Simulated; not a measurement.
**Field-gradient calculation of SbSi$_{15}$C$_{16}$ (part 1 of 2)**

System: SbSi$_{15}$C$_{16}$ (defect cell, 32 atoms in the cell).
Method: DFT, PBE, plane waves, PAW, spin-polarised.

Some settings of this run were made unusual or wrong on purpose. Figures and captions count atoms from 1; the log counts them from 0 in places.

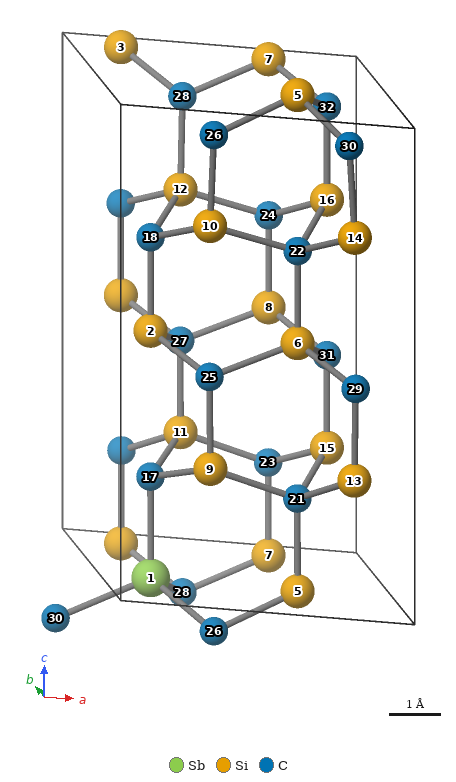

*The input geometry (ball-and-stick view of the cell of the calculation, seen slightly off an axis; bonded neighbours outside the cell are drawn too; atoms are numbered from 1 in the order of the input). An atom can appear more than once, as a periodic image.*

Near neighbours in the periodic cell (some may lie outside the picture): Sb has 4 C at 2.05 to 2.06 Å; Si has 4 C at 1.85 to 1.90 Å; C has 1 Sb at 2.05 to 2.06 Å and 3 Si at 1.85 to 1.88 Å; C has 4 Si at 1.87 to 1.90 Å.

What the run reported:

```tsv
quantity	value
outcome	converged
electrons treated	139
free energy	−20037.5723 eV
Fermi energy	13.102 eV
net moment of the cell	0.37 μB
integrated absolute moment	0.38 μB
pressure	10.12 GPa
field gradient V_zz (10²¹ V/m²)	Sb 3.00, Si 0.48, Si −0.80, Si −0.0723, Si −0.77, Si −0.0713, Si −0.78, Si −0.0714 (the first 8 of 32 sites)
largest force (length of the vector)	0.011 eV/Å
hardware	4 threads of Arm Neoverse V2, 24 GiB of memory available, shared host
wall time	70 s (CPU time 4.6 min)
peak memory	1.7 GiB
```

Remarks:

A setting was made wrong on purpose: an impossible spin (`magnetization`). The run converged; whether the setting changed the result can't be told without a sound run beside it. Warnings of the run: the field gradients leave out spin–orbit coupling.

The input:
```yaml
crystal:
  lattice:
    - [6.152, 0.0, 0.0]
    - [-3.076, 5.327788284, 0.0]
    - [0.0, 0.0, 10.096]
  atoms:
    - { symbol: Sb, position: [0.1679984847, 0.3343470697, 0.0054362981], spin: 1.0 }
    - { symbol: Si, position: [0.1671474676, 0.3336781669, 0.5036477286] }
    - { symbol: Si, position: [0.1661741441, 0.8332549758, 0.0026606913] }
    - { symbol: Si, position: [0.1653437962, 0.8327784625, 0.5026830065] }
    - { symbol: Si, position: [0.667886372, 0.3348940872, 0.0026982443] }
    - { symbol: Si, position: [0.6679939274, 0.3353748755, 0.5027493047] }
    - { symbol: Si, position: [0.6679154083, 0.8333012978, 0.0026876817] }
    - { symbol: Si, position: [0.6680116142, 0.8328143578, 0.5027293441] }
    - { symbol: Si, position: [0.336982614, 0.1636906985, 0.2581266751] }
    - { symbol: Si, position: [0.3363658097, 0.1644499994, 0.7474709429] }
    - { symbol: Si, position: [0.3369743896, 0.6734588779, 0.258124581] }
    - { symbol: Si, position: [0.3364326282, 0.6722545349, 0.7474221016] }
    - { symbol: Si, position: [0.8271639748, 0.1636737924, 0.2581234857] }
    - { symbol: Si, position: [0.8289911049, 0.1645982293, 0.7475884914] }
    - { symbol: Si, position: [0.8337019102, 0.6669347643, 0.251968149] }
    - { symbol: Si, position: [0.833889173, 0.6670681387, 0.7517139629] }
    - { symbol: C, position: [0.1669721367, 0.3335585997, 0.2096793887] }
    - { symbol: C, position: [0.167312358, 0.3338065022, 0.691985568] }
    - { symbol: C, position: [0.1676329694, 0.8339080527, 0.1897660908] }
    - { symbol: C, position: [0.1646311391, 0.8324574577, 0.6880203697] }
    - { symbol: C, position: [0.666774204, 0.3330769036, 0.1897867458] }
    - { symbol: C, position: [0.6684887157, 0.3361921831, 0.6881519825] }
    - { symbol: C, position: [0.6667692869, 0.8338859189, 0.1897813512] }
    - { symbol: C, position: [0.6685257147, 0.8325433737, 0.6881130056] }
    - { symbol: C, position: [0.3346294397, 0.1661265626, 0.4430330239] }
    - { symbol: C, position: [0.3471157482, 0.1538003954, 0.9328793723] }
    - { symbol: C, position: [0.3346330728, 0.6686993316, 0.4430252714] }
    - { symbol: C, position: [0.347322495, 0.6939494616, 0.9327974938] }
    - { symbol: C, position: [0.8320811527, 0.1661351025, 0.4430508162] }
    - { symbol: C, position: [0.8081972897, 0.1542097762, 0.9330785515] }
    - { symbol: C, position: [0.8337412222, 0.6669553916, 0.4383545234] }
    - { symbol: C, position: [0.833963896, 0.6671265597, 0.9395280811] }
magnetization:
  spin_polarized: true
  initial_magnetization: 15
kpoints:
  mp_grid: { grid: [4, 4, 2] }
scf:
  occupations: { method: fermi_dirac, width: 0.01 }
  max_iter: 60
hamiltonian:
  xc: pbe
  pseudopotentials: { kind: paw }
output:
  forces: true
  stress: true
  populations: true
  efg: { quadrupole_moments_barn: { Sb: -0.543 }, contact_densities: true }
```

Run as:
```bash
dft run input.yaml --threads 4 --pin off --max-ram 8192MiB --backend cpu --events-out ev --progress --plain --runs-dir out
```

Output:
```
Sb: output.efg is read without spin–orbit coupling, which moves field gradients at and beside such atoms by some per cent and up to a factor of two; PAW files take it under magnetization.noncollinear and magnetization.spin_orbit
Engine: dft, aarch64-unknown-linux-gnu
Pseudopotentials: kind: paw
Pseudopotential: Sb, paw, valence charge 15, recommended cutoff 420 eV (normal), Sb.paw
Pseudopotential: Si, paw, valence charge 4, recommended cutoff 420 eV (normal), Si.paw
Pseudopotential: C, paw, valence charge 4, recommended cutoff 420 eV (normal), C.paw
Functional definition: PBE
  parameter kappa = 0.804
  parameter beta = 0.06672455060314922
  exchange = pbe_x(kappa = kappa, mu = beta*pi^2/3)
  correlation = pbe_c(beta = beta)
Crystal: 32 atoms, lattice volume = 330.912 Å³
Basis set: ecut = 420 eV, 6459 PW (Γ), exchange–correlation on 90×90×144 points (8 copies of the dense FFT grid, shifted against one another)
Bands: 109, of which v1, the nominal top of the filled ones, is band 70 counted from 1 (69 counted from 0)
Symmetry: 1 space group operations
Space group: P1 (ITA 1), of the structure as read, at distance tolerance 6.9e-5 Å
Magnetic group: BNS 1.1 (UNI 1), of the structure as read, at distance tolerance 6.9e-5 Å
k-points: 20 of 32 (time reversal used)
Non-local potential: Sb, projectors of the file, l = 0: 2, l = 1: 2, l = 2: 2, l = 3: 2
Non-local potential: Si, projectors of the file, l = 0: 2, l = 1: 2, l = 2: 2
Non-local potential: C, projectors of the file, l = 0: 2, l = 1: 2, l = 2: 1
PAW form: soft (Blöchl's): semilocal exchange-correlation on the pseudo side does not see the compensation charge
PAW one-centre angular grid: Sb, 590 points (default); XC on 64 Gauss nodes
PAW one-centre angular grid: Si, 110 points (default); XC on 64 Gauss nodes
PAW one-centre angular grid: C, 110 points (default); XC on 64 Gauss nodes
Initial density: superposition of atomic densities (chi_scale 0.1, normalization cell)
Starting moments: Σ|m| = 15 μB on 32 of 32 sites
Initial wavefunctions: pseudopotential atomic-orbital guess
Functional: x = pbe(κ = 0.804, μ = 0.2195149727645171), c = pbe(β = 0.06672455060314922)
SCF iter   1: F=—  HF=-20064.898524 eV  |F-HF|=—  |Δ(HF+E_count)|=         —  Δρ=9.35e-2 (↑6.95e-2 ↓9.35e-2)  dr2=9.76e1  dr2_m=2.70e0  M=0.899 μB ∫|m|=0.930 μB  β_m=0.30  ethr=3.10e-3  ⟨swp⟩=6.0  Hψ=19579  notcnv=0  defer=237
preconditioner: auto → Kerker (q_TF=auto, 2.361 Å⁻¹)  [metal: Δε(μ)=0.010 eV  Ē_g=13.328 eV  σ=0.010 eV  W_gap=0.24  n_scr=72 (ndim 8)  ℏωp=23.2 eV  f_vac=0.000  D(μ)=5.44/eV (n_scr^D=34)]
spin=Collinear: Kerker preconditioning applied to the charge; magnetization (m = ρ↑ − ρ↓) channel mixes plain (no charge-response kernel on spin).
SCF iter   2: F=—  HF=-20047.917315 eV  |F-HF|=—  |Δ(HF+E_count)|=    1.70e1  Δρ=5.94e-2 (↑4.35e-2 ↓5.94e-2)  dr2=3.85e1  dr2_m=1.35e0  M=0.544 μB ∫|m|=0.575 μB  β_m=0.30  ethr=3.10e-3  ⟨swp⟩=2.9  Hψ=8180  notcnv=0  defer=1167
preconditioner: auto → Resta (q_TF=auto, 2.361 Å⁻¹)  ε∞=4.2  [insulator: Δε(μ)=0.030 eV  Ē_g=12.958 eV  σ=0.010 eV  W_gap=0.62  n_scr=72 (ndim 8)  ℏωp=23.2 eV  f_vac=0.000  D(μ)=6.64/eV (n_scr^D=36)  ε∞_Penn≈4.2]
spin=Collinear: Resta preconditioning applied to the charge; magnetization (m = ρ↑ − ρ↓) channel mixes plain (no charge-response kernel on spin).
SCF iter   3: F=—  HF=-20037.259625 eV  |F-HF|=—  |Δ(HF+E_count)|=    1.07e1  Δρ=2.13e-2 (↑2.06e-2 ↓2.13e-2)  dr2=1.89e0  dr2_m=6.76e-1  M=0.503 μB ∫|m|=0.528 μB  β_m=0.30  ethr=3.10e-3  ⟨swp⟩=3.8  Hψ=7538  notcnv=0  defer=1161
SCF iter   4: F=—  HF=-20037.293446 eV  |F-HF|=—  |Δ(HF+E_count)|=   3.38e-2  Δρ=1.21e-2 (↑1.21e-2 ↓1.11e-2)  dr2=2.40e-1  dr2_m=3.29e-1  M=0.498 μB ∫|m|=0.516 μB  β_m=0.30  ethr=1.36e-3  ⟨swp⟩=2.1  Hψ=5472  notcnv=0  defer=1155
SCF iter   5: F=—  HF=-20037.437001 eV  |F-HF|=—  |Δ(HF+E_count)|=   1.44e-1  Δρ=7.53e-3 (↑7.44e-3 ↓7.53e-3)  dr2=3.71e-2  dr2_m=1.64e-1  M=0.457 μB ∫|m|=0.471 μB  β_m=0.30  ethr=1.73e-4  ⟨swp⟩=2.9  Hψ=6148  notcnv=0  defer=1155
SCF iter   6: F=—  HF=-20037.503980 eV  |F-HF|=—  |Δ(HF+E_count)|=   6.70e-2  Δρ=5.33e-3 (↑5.33e-3 ↓5.29e-3)  dr2=4.95e-3  dr2_m=8.40e-2  M=0.387 μB ∫|m|=0.398 μB  β_m=0.30  ethr=2.67e-5  ⟨swp⟩=3.3  Hψ=5462  notcnv=0  defer=1155
Mixer restart at iter 6: flushing history
spin-set hold released at iteration 6 (site moments contracting): the magnetisation degrees of freedom join the quasi-Newton model from the next iteration; the mixer history was flushed
SCF iter   7: F=—  HF=-20037.537544 eV  |F-HF|=—  |Δ(HF+E_count)|=   3.36e-2  Δρ=3.76e-3 (↑3.76e-3 ↓3.76e-3)  dr2=2.69e-3  dr2_m=4.20e-2  M=0.376 μB ∫|m|=0.384 μB  β_m=0.65  ethr=3.56e-6  ⟨swp⟩=2.1  Hψ=3912  notcnv=0  defer=1155
SCF iter   8: F=—  HF=-20037.571979 eV  |F-HF|=—  |Δ(HF+E_count)|=   3.44e-2  Δρ=1.48e-4 (↑1.48e-4 ↓1.23e-4)  dr2=1.68e-4  dr2_m=2.73e-5  M=0.366 μB ∫|m|=0.371 μB  β_m=0.73  ethr=1.94e-6  ⟨swp⟩=2.3  Hψ=6325  notcnv=0  defer=1155
SCF iter   9: F=—  HF=-20037.572115 eV  |F-HF|=—  |Δ(HF+E_count)|=   1.37e-4  Δρ=7.24e-5 (↑7.24e-5 ↓6.55e-5)  dr2=5.58e-5  dr2_m=6.99e-6  M=0.368 μB ∫|m|=0.374 μB  β_m=0.87  ethr=1.21e-7  ⟨swp⟩=2.0  Hψ=5300  notcnv=0  defer=1155
SCF iter  10: F=—  HF=-20037.572305 eV  |F-HF|=—  |Δ(HF+E_count)|=   1.90e-4  Δρ=2.13e-5 (↑2.13e-5 ↓2.05e-5)  dr2=1.19e-5  dr2_m=4.48e-7  M=0.368 μB ∫|m|=0.376 μB  β_m=0.87  ethr=4.01e-8  ⟨swp⟩=2.0  Hψ=6948  notcnv=0  defer=1155
SCF iter  11: F=—  HF=-20037.572307 eV  |F-HF|=—  |Δ(HF+E_count)|=   2.37e-6  Δρ=6.35e-6 (↑6.35e-6 ↓5.41e-6)  dr2=1.22e-6  dr2_m=8.80e-9  M=0.368 μB ∫|m|=0.377 μB  β_m=0.78  ethr=8.54e-9  ⟨swp⟩=2.0  Hψ=5306  notcnv=0  defer=1155
SCF iter  12: F=—  HF=-20037.572307 eV  |F-HF|=—  |Δ(HF+E_count)|=   1.32e-7  Δρ=1.69e-6 (↑1.59e-6 ↓1.69e-6)  dr2=3.28e-8  dr2_m=3.20e-9  M=0.368 μB ∫|m|=0.377 μB  β_m=0.88  ethr=7.19e-11  ⟨swp⟩=13.8  Hψ=27826  notcnv=0
SCF iter  13: F=—  HF=-20037.572307 eV  |F-HF|=—  |Δ(HF+E_count)|=   1.31e-8  Δρ=5.39e-7 (↑5.39e-7 ↓4.31e-7)  dr2=2.91e-9  dr2_m=2.13e-10  M=0.368 μB ∫|m|=0.377 μB  β_m=0.88  ethr=2.36e-11  ⟨swp⟩=3.0  Hψ=9771  notcnv=0
SCF iter  14: F=-20037.572307 eV  HF=-20037.572307 eV  |F-HF|=6.18e-11  |Δ(HF+E_count)|=  6.40e-10  Δρ=1.53e-7 (↑1.34e-7 ↓1.53e-7)  dr2=2.96e-10  dr2_m=1.67e-11  M=0.368 μB ∫|m|=0.377 μB  ethr=2.09e-12  ⟨swp⟩=2.0  Hψ=7359  notcnv=0
SCF 1 converged in 14 iterations: F = -20037.572307 eV  dr2 = 2.96e-10
  greatest PAW one-centre occupation: 0.997 electrons in one spin orbital (limit 2), on the Sb atom at site 0 (counted from 0), in its partial waves of l = 2
```

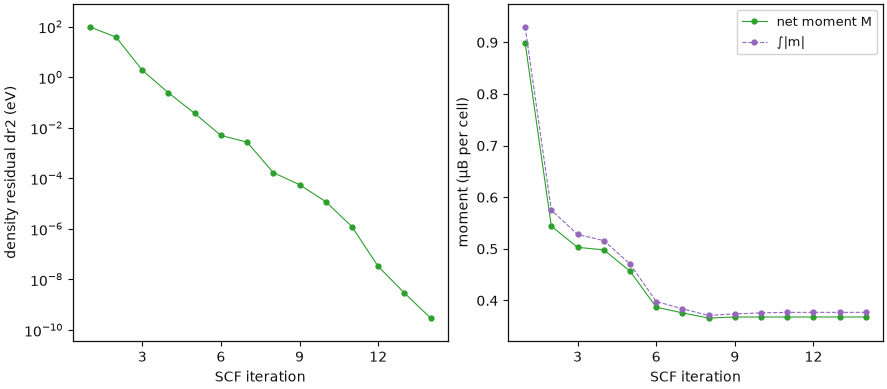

*Convergence of the self-consistent field: density residual dr2 and magnetic moment against the SCF iteration.*

The residual falls at every step. The net moment goes from 0.9 to 0.4 μB per cell.

```
SCF converged after 14 iterations
Magnetization: 0.3684 μB (69.6842 up, 69.3158 down)
Absolute magnetization: 0.3780 μB (∫|ρ↑−ρ↓|, with the PAW one-centre terms)
Spin contamination: 0.0012 ħ² per cell (⟨S²⟩ above its minimum at these occupations)
Per-site moments (μB) at R_I (Å): [(0.011743100433126286, 0.8462127313060364), (0.00206316150993145, 0.7783629336950718), (0.005037929447186399, 0.7638468013730854), (0.0009966279078100098, 0.7718575770335533), (0.005246284838326906, 0.7643810983446333), (0.0009658036282291159, 0.7721301121679931), (0.0051675623388375905, 0.7641754617187269), (0.0009771926477966598, 0.7720507862765705), (0.004028913438820667, 0.7701329095767789), (0.001963329564008653, 0.7706252673972005), (0.003966633601340177, 0.7701084627525226), (0.0020049895436914404, 0.7705875780464642), (0.004147396017311094, 0.7702241743672064), (0.0018883752427990078, 0.7707799387044092), (0.0030649994712428595, 0.7762246996382665), (0.0020754375467129877, 0.7737638070510999), (0.00434012542332895, 0.7735725361436762), (0.0022913608004864845, 0.7787573750030617), (0.0004677220322956713, 0.778261958271194), (0.00021239064467654058, 0.7705875780464642), (0.00027870309131979525, 0.7780816302609237), (0.00019622080108515602, 0.7707179190681405), (0.00034710454071843405, 0.7781428192434219), (0.00019780596956098186, 0.7706463653822136), (0.00035612599982700835, 0.7701329095767789), (0.007595393057095906, 0.7638582617060012), (0.0003259878765047048, 0.7701084627525226), (0.007858766083852999, 0.7638468013730854), (0.0004147873941948503, 0.7702241743672064), (0.007095499535932762, 0.7642364763809735), (0.001211876514038682, 0.7762246996382665), (0.0002221752943015966, 0.7760012415665622)]
Free energy (F): -20037.572307 eV
Harris-Foulkes:  -20037.572307 eV  (|F-HF|=6.18e-11)
Internal energy: -20037.569722 eV  (E = F + TS)
E sigma→0 (E₀):  -20037.571015 eV
Entropy (-TS):   -0.002585 eV (-0.081 meV/atom)
Fermi energy:    13.101814 eV
--- Per-component energies (eV) ---
  E_band       = 348.105949
  E_kinetic    = 2354.979020
  E_local      = -3599.883350  (includes V_loc(G=0)·N_el)
  E_nonlocal   = 1175.327999
  E_hartree    = 1436.223601
  E_xc         = -1776.792171
  E_vxc        = -1806.878138  (∫ρ·V_xc dr)
  E_paw        = -13861.370154  (= ΣΔE_a)
  E_vpaw       = -647.887031  (= ΣTr[D̂ρ^β])
  E_aug_tail   = 0.000211  (compensation charges beyond the density's cutoff)
  E_ewald      = -5766.054878
  E_smearing   = -0.002585  (= −TS)
  E_closure    = -0.000000  (closes the sum)
  Σ components = -20037.572307   (vs F -20037.572307, Δ=0.00e0)
--- Forces (eV/Å), atoms counted from 1 ---
  atom   1  Sb    -0.00077594    -0.00035807     0.00566931
  atom   2  Si    -0.00090270    -0.00051164    -0.00617003
  atom   3  Si     0.00028354     0.00045230     0.00340207
  atom   4  Si     0.00414276     0.00235100    -0.00343088
  atom   5  Si     0.00093607    -0.00084767     0.00391457
  atom   6  Si     0.00089989    -0.00522519    -0.00207862
  atom   7  Si    -0.00020125     0.00140076     0.00397581
  atom   8  Si    -0.00399340     0.00331126    -0.00239658
  atom   9  Si    -0.00266518     0.00173887     0.00021288
  atom  10  Si     0.00030471     0.00201540     0.00017761
  atom  11  Si     0.00031269    -0.00289298     0.00044897
  atom  12  Si     0.00170585    -0.00099063     0.00010507
  atom  13  Si     0.00271302     0.00140824     0.00157340
  atom  14  Si    -0.00114696    -0.00045033    -0.00016072
  atom  15  Si     0.00024433     0.00026321     0.00008522
  atom  16  Si    -0.00184735    -0.00139806    -0.00118027
  atom  17  C      0.00240854     0.00180579     0.00244352
  atom  18  C     -0.00000692     0.00016231     0.00177581
  atom  19  C      0.00015279    -0.00014578    -0.00049167
  atom  20  C     -0.00072243    -0.00060297     0.00262307
  atom  21  C     -0.00008537     0.00060248    -0.00092385
  atom  22  C     -0.00028171     0.00135587     0.00035070
  atom  23  C      0.00033586    -0.00053783    -0.00098025
  atom  24  C      0.00097996    -0.00106166     0.00047420
  atom  25  C     -0.00097031     0.00137429     0.00100843
  atom  26  C     -0.00503547    -0.00058431    -0.00360598
  atom  27  C      0.00052391    -0.00145312     0.00130268
  atom  28  C     -0.00263898    -0.00398383    -0.00238228
  atom  29  C      0.00137724     0.00100948    -0.00105831
  atom  30  C      0.00341722     0.00150871    -0.01060918
  atom  31  C     -0.00010507    -0.00006836     0.00358388
  atom  32  C      0.00063992     0.00035213     0.00235103
  max |Σ_I F_I| component: 9.62e-6 eV/Å
--- Stress (GPa, compression-positive) ---
        9.988506      -0.085941      -0.013367
       -0.085941      10.198920      -0.014850
       -0.013367      -0.014850      10.165022
  P = ⅓ Tr σ = 10.1175 GPa (101.175 kbar)
```
